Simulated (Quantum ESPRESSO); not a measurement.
# How the atoms sit in GaCuSe₂

GaCuSe₂, tetragonal, space group I4̄2d (No. 122), with a = 5.664 Å and c = 11.247 Å. Cell and atoms were relaxed with PBE in Quantum ESPRESSO.

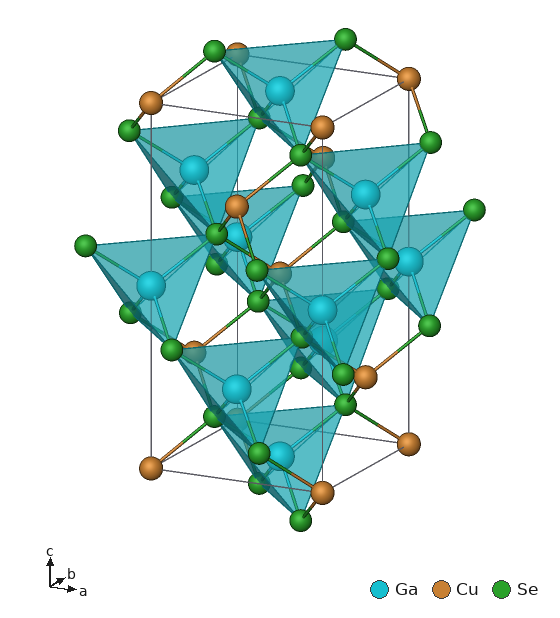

The Ga atoms sit inside the shaded polyhedra. The frame is the conventional cell. Atoms beyond the cell are drawn where they complete the neighbours of those inside.

Each Ga has four Se neighbours, 2.47 Å away, at the corners of a tetrahedron. Each Cu has four Se neighbours, 2.43 Å away, at the corners of a regular tetrahedron. The GaSe₄ tetrahedra share corners with one another. The CuSe₄ tetrahedra share corners with one another. Each Se is bound to two Cu and two Ga. Taken together, the bonds run through the whole crystal in three dimensions.

With 4 formula units in a cell of 360.8 Å³ the density is 5.36 g/cm³.

Cost of the run (Quantum ESPRESSO's pw.x, cell relaxation, PBE, GaCuSe2, 8 atoms, k-mesh 6×6×6, cutoff 612.3 eV): 12 min of wall time on 8 MPI ranks of Arm Neoverse V1, shared host.

[This study's Quantum ESPRESSO runs used version 7.5.]
